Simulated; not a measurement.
# La2SbI3: from a guess to a relaxed structure, part 2 of 3

Where does this trial cell of La2SbI3 go when cell and atoms are let free?

DFT PBE, scalar-relativistic, plane waves, PAW. Earlier steps stand in the parts before.

### Step 4. Final relaxation

The end of the coarse run is made exact in the group found at a tolerance of 0.06 Å and reduced to its primitive cell.

input.yaml

```yaml
crystal:
  lattice:
    - [3.5580434325, 2.0542373335, 6.7420459981]
    - [-3.5580434325, 2.0542373335, 6.7420459981]
    - [0.0, -4.1084746671, 6.7420459981]
  atoms:
    - { symbol: La, position: [0.7222100586, 0.7222100586, 0.7222100586] }
    - { symbol: La, position: [0.2777899414, 0.2777899414, 0.2777899414] }
    - { symbol: Sb, position: [0.0, 0.0, 0.0] }
    - { symbol: I, position: [0.0, 0.0, 0.5] }
    - { symbol: I, position: [0.0, 0.5, 0.0] }
    - { symbol: I, position: [0.5, 0.0, 0.0] }
basis:
  ecutwfc: 420
kpoints:
  mp_grid: { grid: [6, 6, 6] }
hamiltonian:
  xc: pbe
scf:
  occupations: { method: gaussian, width: 0.1 }
output:
  forces: true
  stress: true
  eigenvalues: true
relax:
  adjacent_minimum: "off"
  f_tol: 0.01
  max_steps: 80
  cell: { stress_tol: 0.05 }
```

Run with:

```console
$ dft run input.yaml --threads 1 --pin off --max-ram 2560MiB --backend cpu --events-out ev --progress --plain --runs-dir out
```

The log of the run:

```text
Warning: RAYON_NUM_THREADS=1 ignored (pool sized by the plan → 1); use --threads N
Engine: dft, aarch64-unknown-linux-gnu
Pseudopotentials: kind: paw
Pseudopotential: La, paw, valence charge 11, recommended cutoff 420 eV (normal), La.paw
Pseudopotential: Sb, paw, valence charge 15, recommended cutoff 420 eV (normal), Sb.paw
Pseudopotential: I, paw, valence charge 17, recommended cutoff 420 eV (normal), I.paw
Functional definition: PBE
  parameter kappa = 0.804
  parameter beta = 0.06672455060314922
  exchange = pbe_x(kappa = kappa, mu = beta*pi^2/3)
  correlation = pbe_c(beta = beta)
Crystal: 6 atoms, lattice volume = 295.668 Å³
Basis set: ecut = 420 eV, 5765 PW (Γ), exchange–correlation on 108×108×108 points (8 copies of the dense FFT grid, shifted against one another)
Bands: 53, of which v1, the nominal top of the filled ones, is band 44 counted from 1 (43 counted from 0)
Symmetry: 12 space group operations
Space group: R-3m (ITA 166), of the structure as read, at distance tolerance 6.7e-5 Å
k-points: 32 of 216
Non-local potential: La, projectors of the file, l = 0: 3, l = 1: 2, l = 2: 2, l = 3: 3
Non-local potential: Sb, projectors of the file, l = 0: 2, l = 1: 2, l = 2: 2, l = 3: 2
Non-local potential: I, projectors of the file, l = 0: 2, l = 1: 2, l = 2: 2, l = 3: 2
PAW form: soft (Blöchl's): semilocal exchange-correlation on the pseudo side does not see the compensation charge
PAW one-centre angular grid: La, 590 points (default); XC on 64 Gauss nodes
PAW one-centre angular grid: Sb, 590 points (default); XC on 64 Gauss nodes
PAW one-centre angular grid: I, 590 points (default); XC on 64 Gauss nodes
Initial density: superposition of atomic densities (neutral atoms: chi_scale 0, normalization atom), corrected by the library's trained network
Initial wavefunctions: pseudopotential atomic-orbital guess
Functional: x = pbe(κ = 0.804, μ = 0.2195149727645171), c = pbe(β = 0.06672455060314922)
SCF iter   1: F=—  HF=-41525.299658 eV  |F-HF|=—  |Δ(HF+E_count)|=         —  Δρ=3.13e-3  dr2=3.25e-2  ethr=1.77e-3  ⟨swp⟩=8.0  Hψ=7042  notcnv=0
preconditioner: auto → LDOS  [metal: Δε(μ)=0.008 eV  Ē_g=3.917 eV  σ=0.100 eV  W_gap=0.04  n_scr=58 (ndim 8)  ℏωp=11.0 eV  f_vac=0.143  D(μ)=7.09/eV (n_scr^D=52)  β→1.0]
SCF iter   2: F=—  HF=-41525.302665 eV  |F-HF|=—  |Δ(HF+E_count)|=   3.01e-3  Δρ=1.21e-3  dr2=4.47e-3  ethr=3.69e-5  ⟨swp⟩=3.5  Hψ=3928  notcnv=0
SCF iter   3: F=—  HF=-41525.302604 eV  |F-HF|=—  |Δ(HF+E_count)|=   6.10e-5  Δρ=4.46e-4  dr2=9.51e-4  ethr=5.09e-6  ⟨swp⟩=2.1  Hψ=3181  notcnv=0
SCF iter   4: F=—  HF=-41525.302619 eV  |F-HF|=—  |Δ(HF+E_count)|=   1.48e-5  Δρ=2.23e-4  dr2=2.50e-4  ethr=1.08e-6  ⟨swp⟩=3.2  Hψ=3644  notcnv=0
SCF iter   5: F=—  HF=-41525.302635 eV  |F-HF|=—  |Δ(HF+E_count)|=   1.61e-5  Δρ=1.01e-4  dr2=5.10e-5  ethr=2.84e-7  ⟨swp⟩=2.1  Hψ=2685  notcnv=0
SCF iter   6: F=—  HF=-41525.302633 eV  |F-HF|=—  |Δ(HF+E_count)|=   1.75e-6  Δρ=3.07e-5  dr2=7.72e-6  ethr=5.80e-8  ⟨swp⟩=2.8  Hψ=3266  notcnv=0
SCF iter   7: F=—  HF=-41525.302637 eV  |F-HF|=—  |Δ(HF+E_count)|=   3.30e-6  Δρ=1.22e-5  dr2=1.30e-6  ethr=8.78e-9  ⟨swp⟩=2.4  Hψ=2297  notcnv=0
SCF iter   8: F=—  HF=-41525.302638 eV  |F-HF|=—  |Δ(HF+E_count)|=   1.08e-6  Δρ=3.88e-6  dr2=1.01e-7  ethr=1.48e-9  ⟨swp⟩=3.2  Hψ=2430  notcnv=0
SCF iter   9: F=-41525.302638 eV  HF=-41525.302638 eV  |F-HF|=4.95e-10  |Δ(HF+E_count)|=   5.00e-8  Δρ=1.19e-6  dr2=6.55e-9  ethr=1.14e-10  ⟨swp⟩=14.9  Hψ=8550  notcnv=0
SCF 1 converged in 9 iterations: F = -41525.302638 eV  dr2 = 6.55e-9
relax step   1: F+E_penalty+E_count = -41525.30263792 eV  Δ(F+E_penalty+E_count) = +0.000e0 eV  max|allowed force component| = 1.218e-2 eV/Å  Δτ_max = 0.0000 Å  P = +0.003 GPa  Ω = 295.668 Å³  (9 SCF iters, dr2 threshold 1.00e-7 eV, accepted)
Crystal: 6 atoms, lattice volume = 295.996 Å³
Basis set: ecut = 420 eV, 5771 PW (Γ), exchange–correlation on 108×108×108 points (8 copies of the dense FFT grid, shifted against one another)
Initial density: handed on by an earlier stage of this run
Initial wavefunctions: those handed on with the density
iter 1 solved again at ethr=3.34e-6 eV; its pass at ethr=3.10e-3 eV (dr2=2.94e-3 eV) is discarded
SCF iter   1: F=—  HF=-41525.304134 eV  |F-HF|=—  |Δ(HF+E_count)|=         —  Δρ=4.88e-4  dr2=3.09e-3  ethr=3.34e-6  ⟨swp⟩=2.7  Hψ=9188  notcnv=0
preconditioner: auto → LDOS  [metal: Δε(μ)=0.050 eV  Ē_g=3.883 eV  σ=0.100 eV  W_gap=0.26  n_scr=58 (ndim 8)  ℏωp=11.0 eV  f_vac=0.139  D(μ)=7.16/eV (n_scr^D=52)  β→1.0]
SCF iter   2: F=—  HF=-41525.303827 eV  |F-HF|=—  |Δ(HF+E_count)|=   3.08e-4  Δρ=3.36e-4  dr2=4.73e-4  ethr=3.34e-6  ⟨swp⟩=2.0  Hψ=2444  notcnv=0
SCF iter   3: F=—  HF=-41525.303757 eV  |F-HF|=—  |Δ(HF+E_count)|=   6.96e-5  Δρ=1.55e-4  dr2=9.59e-5  ethr=5.37e-7  ⟨swp⟩=2.1  Hψ=2686  notcnv=0
SCF iter   4: F=—  HF=-41525.303740 eV  |F-HF|=—  |Δ(HF+E_count)|=   1.68e-5  Δρ=2.98e-5  dr2=8.71e-6  ethr=1.09e-7  ⟨swp⟩=2.0  Hψ=2665  notcnv=0
SCF iter   5: F=—  HF=-41525.303733 eV  |F-HF|=—  |Δ(HF+E_count)|=   7.09e-6  Δρ=1.15e-5  dr2=7.79e-7  ethr=9.89e-9  ⟨swp⟩=2.8  Hψ=2509  notcnv=0
SCF iter   6: F=—  HF=-41525.303734 eV  |F-HF|=—  |Δ(HF+E_count)|=   6.84e-7  Δρ=5.41e-6  dr2=1.55e-7  ethr=8.86e-10  ⟨swp⟩=2.6  Hψ=2694  notcnv=0
SCF iter   7: F=-41525.303734 eV  HF=-41525.303734 eV  |F-HF|=8.03e-9  |Δ(HF+E_count)|=   5.25e-8  Δρ=1.29e-6  dr2=7.70e-9  ethr=4.25e-11  ⟨swp⟩=15.3  Hψ=9366  notcnv=0
SCF 2 converged in 7 iterations: F = -41525.303734 eV  dr2 = 7.70e-9
relax step   2: F+E_penalty+E_count = -41525.30373382 eV  Δ(F+E_penalty+E_count) = -1.096e-3 eV  max|allowed force component| = 8.560e-3 eV/Å  Δτ_max = 0.0083 Å  P = +0.033 GPa  Ω = 295.996 Å³  energy of the carried Pulay correction = -2.189e-5 eV  (7 SCF iters, dr2 threshold 3.74e-8 eV, accepted)
Crystal: 6 atoms, lattice volume = 301.002 Å³
Basis set: ecut = 420 eV, 5891 PW (Γ), exchange–correlation on 108×108×108 points (8 copies of the dense FFT grid, shifted against one another)
iter 1 solved again at ethr=2.06e-4 eV; its pass at ethr=3.10e-3 eV (dr2=1.81e-1 eV) is discarded
SCF iter   1: F=—  HF=-41525.333207 eV  |F-HF|=—  |Δ(HF+E_count)|=         —  Δρ=3.70e-3  dr2=1.89e-1  ethr=2.06e-4  ⟨swp⟩=1.2  Hψ=9565  notcnv=0
preconditioner: auto → LDOS  [metal: Δε(μ)=0.029 eV  Ē_g=3.943 eV  σ=0.100 eV  W_gap=0.16  n_scr=58 (ndim 8)  ℏωp=10.9 eV  f_vac=0.148  D(μ)=4.16/eV (n_scr^D=14)  β→1.0]
SCF iter   2: F=—  HF=-41525.315656 eV  |F-HF|=—  |Δ(HF+E_count)|=   1.76e-2  Δρ=2.30e-3  dr2=4.99e-2  ethr=2.06e-4  ⟨swp⟩=5.0  Hψ=3112  notcnv=0  defer=4
SCF iter   3: F=—  HF=-41525.307525 eV  |F-HF|=—  |Δ(HF+E_count)|=   8.13e-3  Δρ=4.65e-4  dr2=1.81e-3  ethr=5.67e-5  ⟨swp⟩=3.2  Hψ=3139  notcnv=0
SCF iter   4: F=—  HF=-41525.307418 eV  |F-HF|=—  |Δ(HF+E_count)|=   1.06e-4  Δρ=1.92e-4  dr2=2.58e-4  ethr=2.06e-6  ⟨swp⟩=2.2  Hψ=2686  notcnv=0
SCF iter   5: F=—  HF=-41525.307471 eV  |F-HF|=—  |Δ(HF+E_count)|=   5.22e-5  Δρ=6.49e-5  dr2=2.82e-5  ethr=2.93e-7  ⟨swp⟩=2.6  Hψ=2399  notcnv=0
SCF iter   6: F=—  HF=-41525.307493 eV  |F-HF|=—  |Δ(HF+E_count)|=   2.22e-5  Δρ=4.40e-5  dr2=1.15e-5  ethr=3.20e-8  ⟨swp⟩=3.1  Hψ=3019  notcnv=0
SCF iter   7: F=—  HF=-41525.307495 eV  |F-HF|=—  |Δ(HF+E_count)|=   1.86e-6  Δρ=9.91e-6  dr2=7.10e-7  ethr=1.31e-8  ⟨swp⟩=3.2  Hψ=3563  notcnv=0
SCF iter   8: F=—  HF=-41525.307495 eV  |F-HF|=—  |Δ(HF+E_count)|=   5.76e-7  Δρ=3.07e-6  dr2=4.80e-8  ethr=8.07e-10  ⟨swp⟩=3.1  Hψ=2283  notcnv=0
SCF iter   9: F=-41525.307495 eV  HF=-41525.307495 eV  |F-HF|=2.18e-10  |Δ(HF+E_count)|=   1.78e-8  Δρ=9.78e-7  dr2=4.33e-9  ethr=4.53e-11  ⟨swp⟩=15.0  Hψ=9468  notcnv=0
SCF 3 converged in 9 iterations: F = -41525.307495 eV  dr2 = 4.33e-9
relax step   3: F+E_penalty+E_count = -41525.30749516 eV  Δ(F+E_penalty+E_count) = -3.761e-3 eV  max|allowed force component| = 1.487e-2 eV/Å  Δτ_max = 0.0626 Å  P = +0.110 GPa  Ω = 301.002 Å³  energy of the carried Pulay correction = -3.530e-4 eV  (9 SCF iters, dr2 threshold 3.99e-8 eV, accepted)
[... 13 lines left out ...]
relax step   4: F+E_penalty+E_count = -41525.30400219 eV  Δ(F+E_penalty+E_count) = +3.493e-3 eV  max|allowed force component| = 1.674e-1 eV/Å  Δτ_max = 0.0011 Å  P = -0.239 GPa  Ω = 305.377 Å³  energy of the carried Pulay correction = -6.379e-4 eV  (8 SCF iters, dr2 threshold 3.70e-8 eV, rejected (line search))
[... 16 lines left out ...]
relax step   5: F+E_penalty+E_count = -41525.30806248 eV  Δ(F+E_penalty+E_count) = -5.673e-4 eV  max|allowed force component| = 4.085e-3 eV/Å  Δτ_max = 0.0089 Å  P = +0.011 GPa  Ω = 303.379 Å³  energy of the carried Pulay correction = -5.083e-4 eV  (10 SCF iters, accepted)
Basis set: ecut = 420 eV, 5915 PW (Γ), exchange–correlation on 120×120×120 points (8 copies of the dense FFT grid, shifted against one another)
Initial wavefunctions: pseudopotential atomic-orbital guess (no wavefunctions were taken with the density)
iter 1 solved again at ethr=8.81e-6 eV; its pass at ethr=3.10e-3 eV (dr2=7.75e-3 eV) is discarded
SCF iter   1: F=—  HF=-41525.290861 eV  |F-HF|=—  |Δ(HF+E_count)|=         —  Δρ=3.91e-4  dr2=1.07e-4  ethr=8.81e-6  ⟨swp⟩=4.4  Hψ=11400  notcnv=0
eigensolver tolerance schedule: the retry pair's looser diagonalisation over-reported the residual by 71.35 of it (diagonalisation noise at 0.26 of the residual, at the tolerance the schedule requests for it); recorded, not acted on — ethr = c·dr2/N_el stays at c = 1.0e-1
preconditioner: auto → LDOS  [metal: Δε(μ)=0.004 eV  Ē_g=3.826 eV  σ=0.100 eV  W_gap=0.02  n_scr=58 (ndim 8)  ℏωp=10.9 eV  f_vac=0.148  D(μ)=5.93/eV (n_scr^D=34)  β→1.0]
SCF iter   2: F=—  HF=-41525.308540 eV  |F-HF|=—  |Δ(HF+E_count)|=   1.77e-2  Δρ=1.24e-4  dr2=1.41e-4  ethr=1.22e-7  ⟨swp⟩=4.1  Hψ=3030  notcnv=0
SCF iter   3: F=—  HF=-41525.308526 eV  |F-HF|=—  |Δ(HF+E_count)|=   1.35e-5  Δρ=3.77e-5  dr2=1.94e-5  ethr=1.22e-7  ⟨swp⟩=2.0  Hψ=1908  notcnv=0
SCF iter   4: F=—  HF=-41525.308527 eV  |F-HF|=—  |Δ(HF+E_count)|=   8.51e-7  Δρ=2.89e-5  dr2=7.47e-6  ethr=2.20e-8  ⟨swp⟩=2.2  Hψ=1976  notcnv=0
SCF iter   5: F=—  HF=-41525.308521 eV  |F-HF|=—  |Δ(HF+E_count)|=   5.69e-6  Δρ=1.06e-5  dr2=1.60e-6  ethr=8.49e-9  ⟨swp⟩=2.2  Hψ=2089  notcnv=0
SCF iter   6: F=—  HF=-41525.308523 eV  |F-HF|=—  |Δ(HF+E_count)|=   1.77e-6  Δρ=2.40e-6  dr2=3.53e-8  ethr=1.82e-9  ⟨swp⟩=3.0  Hψ=2372  notcnv=0
SCF iter   7: F=—  HF=-41525.308523 eV  |F-HF|=—  |Δ(HF+E_count)|=   9.32e-9  Δρ=6.45e-7  dr2=2.38e-9  ethr=4.01e-11  ⟨swp⟩=4.4  Hψ=4042  notcnv=0
SCF iter   8: F=—  HF=-41525.308523 eV  |F-HF|=—  |Δ(HF+E_count)|=   2.05e-9  Δρ=1.73e-7  dr2=2.71e-10  ethr=2.70e-12  ⟨swp⟩=2.9  Hψ=2812  notcnv=0
SCF iter   9: F=-41525.308523 eV  HF=-41525.308523 eV  |F-HF|=7.28e-12  |Δ(HF+E_count)|=  2.69e-10  Δρ=5.57e-8  dr2=2.08e-11  ethr=1.00e-12  ⟨swp⟩=12.1  Hψ=8746  notcnv=0
SCF 6 converged in 9 iterations: F = -41525.308523 eV  dr2 = 2.08e-11
relax step   6: F+E_penalty+E_count = -41525.30852320 eV  Δ(F+E_penalty+E_count) = -4.607e-4 eV  max|allowed force component| = 4.129e-3 eV/Å  Δτ_max = 0.0000 Å  P = +0.010 GPa  Ω = 303.379 Å³  stress off target by 1.65e-2 GPa  SCF on the basis re-selected at this cell (its energy is not comparable with the rows above)  (9 SCF iters)
basis re-selected at this cell: Δ(F+E_penalty+E_count) = -4.607e-4 eV, ΔP = -0.001 GPa vs the last step (what re-selecting the basis moved, of the pressure what is left beyond the Pulay correction that the steps carried, after the strain that the cell walked since its last selection, with what the two solves' SCF thresholds leave and, on support functions, any second-order correction that the steps lacked; it is no measure of the basis error at this ecutwfc). The dense FFT grid was sized anew with the basis: this SCF ran on 60×60×60 points, the steps before it on 54×54×54, so part of this shift can come from that change (see relax.cell in the input reference). This SCF's stress stands 1.65e-2 GPa from its target on what of the cell is left free (relax.cell.stress_tol is 5.00e-2 GPa) and its largest allowed force component is 4.13e-3 eV/Å (relax.f_tol is 1.00e-2 eV/Å): within both
SCF converged after 9 iterations
Free energy (F): -41525.308523 eV
Harris-Foulkes:  -41525.308523 eV  (|F-HF|=7.28e-12)
Internal energy: -41525.278773 eV  (E = F + TS)
E sigma→0 (E₀):  -41525.293648 eV
Entropy (-TS):   -0.029751 eV (-4.958 meV/atom)
Fermi energy:    6.077509 eV
--- Per-component energies (eV) ---
  E_band       = -1648.968850
  E_kinetic    = 1149.427568
  E_local      = -11130.197421  (includes V_loc(G=0)·N_el)
  E_nonlocal   = 287.030826
  E_hartree    = 5344.732186
  E_xc         = -794.826310
  E_vxc        = -768.593263  (∫ρ·V_xc dr)
  E_paw        = -29861.218421  (= ΣΔE_a)
  E_vpaw       = -1876.101219  (= ΣTr[D̂ρ^β])
  E_aug_tail   = -0.000037  (compensation charges beyond the density's cutoff)
  E_ewald      = -6520.227164
  E_smearing   = -0.029751  (= −TS)
  E_closure    = -0.000000  (closes the sum)
  Σ components = -41525.308523   (vs F -41525.308523, Δ=0.00e0)
--- Forces (eV/Å), atoms counted from 1 ---
  atom   1  La     0.00000000    -0.00000000     0.00412926
  atom   2  La    -0.00000000     0.00000000    -0.00412926
  atom   3  Sb    -0.00000000     0.00000000     0.00000000
  atom   4  I      0.00000000     0.00000000     0.00000000
  atom   5  I      0.00000000    -0.00000000    -0.00000000
  atom   6  I      0.00000000     0.00000000    -0.00000000
  max |Σ_I F_I| component: 2.31e-18 eV/Å
--- Stress (GPa, compression-positive) ---
        0.016525       0.000000       0.000000
        0.000000       0.016525       0.000000
       -0.000000       0.000000      -0.002446
  P = ⅓ Tr σ = 0.0102 GPa (0.102 kbar)
--- Band table (eV; the first three rows and the last of 32) ---
  k-point 0: bands = ["-39.7945", "-39.7920", "-39.7920", "-39.7601", "-39.7601", "-39.7560", "-39.7520", "-39.7458", "-39.7458", "-39.6842", "-39.6842", "-39.6830", "-39.6809", "-39.6809", "-39.6796", "-28.2448", "-28.2422", "-22.5301", "-22.5160", "-22.5160", "-22.4752", "-22.4752", "-12.1697", "-12.0358", "-12.0358", "-12.0320", "-11.9687", "-11.9687", "-7.7773", "-7.0174", "-7.0174", "-2.1301", "0.2055", "1.3453", "1.3453", "1.5730", "2.0840", "2.0840", "4.5036", "4.5036", "4.5104", "5.2901", "5.2901", "5.6079", "6.1827", "6.1827", "6.3324", "6.4878", "6.4892", "6.4892", "6.5779", "6.5896", "6.6108"]
  k-point 1: bands = ["-39.7943", "-39.7921", "-39.7920", "-39.7601", "-39.7598", "-39.7562", "-39.7516", "-39.7462", "-39.7458", "-39.6842", "-39.6840", "-39.6829", "-39.6811", "-39.6809", "-39.6799", "-28.2447", "-28.2423", "-22.5301", "-22.5160", "-22.5160", "-22.4752", "-22.4752", "-12.1615", "-12.0468", "-12.0316", "-12.0255", "-11.9733", "-11.9733", "-7.7387", "-7.0721", "-7.0189", "-2.1340", "0.3573", "1.3730", "1.4647", "1.6057", "2.0482", "2.1014", "4.1554", "4.1710", "4.4809", "4.9773", "5.2990", "5.9195", "6.2096", "6.2690", "6.2910", "6.4665", "6.5165", "6.5361", "6.5775", "6.5883", "6.6117"]
  k-point 2: bands = ["-39.7939", "-39.7925", "-39.7920", "-39.7600", "-39.7591", "-39.7568", "-39.7507", "-39.7472", "-39.7459", "-39.6842", "-39.6833", "-39.6826", "-39.6814", "-39.6810", "-39.6806", "-28.2444", "-28.2426", "-22.5301", "-22.5160", "-22.5160", "-22.4752", "-22.4752", "-12.1401", "-12.0687", "-12.0201", "-12.0148", "-11.9856", "-11.9852", "-7.6357", "-7.2066", "-7.0220", "-2.1410", "0.6823", "1.4901", "1.6509", "1.7365", "2.0575", "2.2229", "3.3534", "3.4490", "4.4376", "4.6677", "5.3430", "6.1243", "6.2099", "6.2807", "6.3968", "6.4944", "6.5286", "6.5643", "6.5878", "6.5964", "6.6215"]
  k-point 31: bands = ["-39.7945", "-39.7920", "-39.7920", "-39.7601", "-39.7601", "-39.7560", "-39.7520", "-39.7458", "-39.7458", "-39.6842", "-39.6842", "-39.6830", "-39.6809", "-39.6809", "-39.6796", "-28.2458", "-28.2413", "-22.5301", "-22.5160", "-22.5160", "-22.4752", "-22.4752", "-12.1553", "-12.0494", "-12.0093", "-12.0093", "-11.9961", "-11.9961", "-7.7600", "-7.0149", "-7.0149", "-2.2645", "0.2428", "1.3718", "1.3718", "1.9989", "2.1294", "2.1294", "4.5164", "4.5238", "4.5238", "4.6782", "4.6782", "4.9552", "6.1944", "6.4005", "6.4175", "6.4175", "6.5369", "6.5369", "6.5471", "6.5723", "6.5962"]
--- Relaxed structure (5 steps of the walk, 4 accepted, 1 SCFs on fresh bases) ---
  F+E_penalty+E_count = -41525.30852320 eV   max|allowed force component| = 4.129e-3 eV/Å   (the final SCF, on the basis selected at the relaxed cell)
  cell:  # Å, volume = 303.3786 Å³
    - [3.54397170076486, 2.04611301541977, 6.972906478332907]
    - [-3.54397170076486, 2.04611301541977, 6.972906478332907]
    - [-7.725272328129329e-34, -4.092226030891253, 6.972906478317733]
  atoms:
    - { symbol: La, position: [0.7261545087210324, 0.7261545087210324, 0.7261545087210324] }
    - { symbol: La, position: [0.27384549127896746, 0.27384549127896746, 0.2738454912789674] }
    - { symbol: Sb, position: [1.429440357886631e-20, 1.4294403578866324e-20, 1.4294403578436345e-20] }
    - { symbol: I, position: [0.0, 0.0, 0.5] }
    - { symbol: I, position: [-2.7755575615628914e-17, 0.5, -2.7755575615628914e-17] }
    - { symbol: I, position: [0.5, -2.7755575615628914e-17, -2.7755575615628914e-17] }
```

It took 8.5 min on 1 thread of Arm Neoverse N1, shared host; peak memory 0.82 GiB.

The steps of the relaxation:

```csv
step,E - E(step 1) (eV/cell),largest force component (eV/Å),pressure (GPa),volume (Å³)
1,0.0000,0.0122,0.00,295.67
2,-0.0011,0.0086,0.03,296.00
3,-0.0049,0.0149,0.11,301.00
4,-0.0014,0.1674,-0.24,305.38
5,-0.0054,0.0041,0.01,303.38
6,-0.0059,0.0041,0.01,303.38
```

Step 1 is the start. Step 6 repeats the geometry before it on a plane-wave basis chosen anew for that cell, so its energy need not be comparable with the rows above. Step 4 was tried and not accepted.

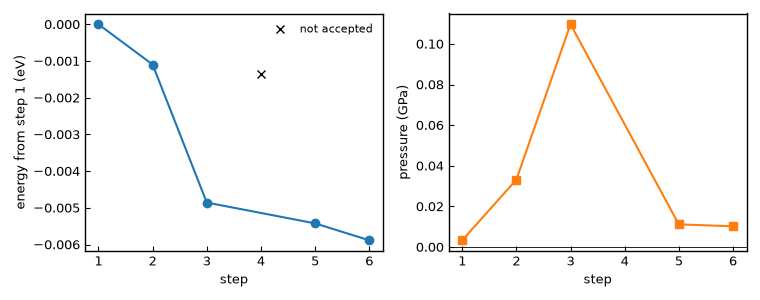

Energy and pressure along the relaxation.

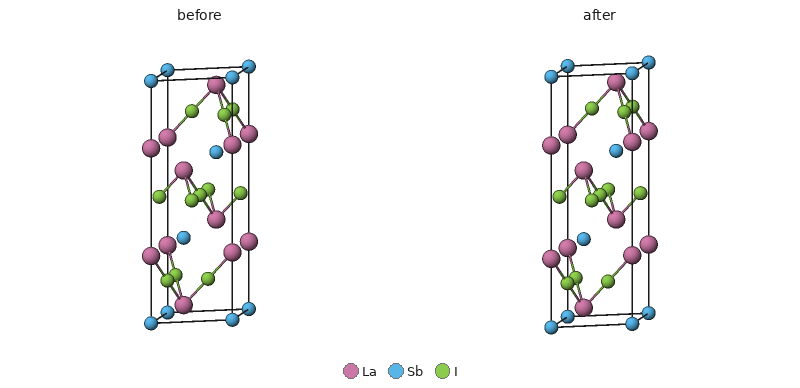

The structure before (left) and after (right) the relaxation, drawn at the same scale.

Lengths and angles in the start's conventional setting:

|  | before | after | change |
| --- | --- | --- | --- |
| a (Å) | 7.116 | 7.088 | -0.4 % |
| b (Å) | 7.116 | 7.088 | -0.4 % |
| c (Å) | 20.226 | 20.919 | +3.4 % |
| volume (Å³/atom) | 49.28 | 50.56 | +2.6 % |
| shortest distance (Å) | 3.045 | 3.035 | -0.3 % |
| space group (0.01 Å) | R-3m | R-3m | same |

Forces and stress were held to the start's 12 operations: a distortion of lower symmetry was not tested.

(Part 2 of 3 ends here.)
